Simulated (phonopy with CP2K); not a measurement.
# How the atoms of BP vibrate

BP in the hexagonal space group P6₃mc. Drawn are two of the zone-centre modes. The arrows give direction and relative size of each atom's displacement. Modes computed with LDA in CP2K and phonopy by finite displacements in a 1 × 1 × 1 supercell.

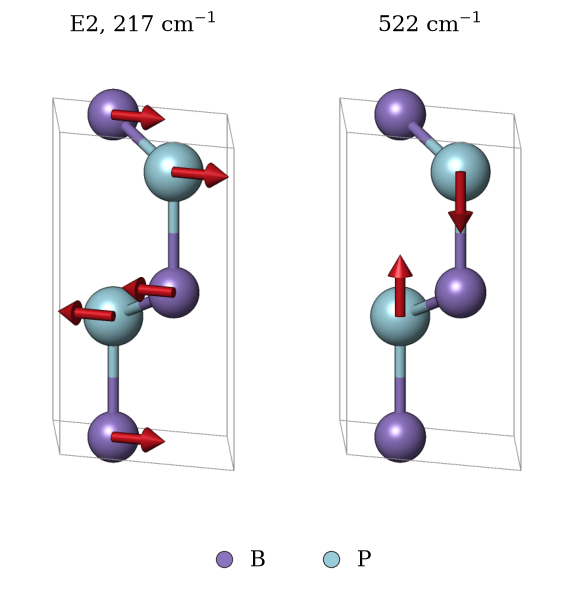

The E2 mode at 217 cm⁻¹ is twofold, so the motion can also point elsewhere; in it P has 76 % of the kinetic energy. The mode at 522 cm⁻¹: P has 100 % of the kinetic energy.

This is not the usual form of BP, which has the space group F4̄3m.

Measured cost: 1.8 min on 2 threads of Intel Xeon 6975P-C (Granite Rapids), shared host (CP2K, forces on displaced supercells, LDA, BP, 4 atoms, k-mesh 9×9×4, basis DZVP-MOLOPT-SR-GTH, supercell 1×1×1).
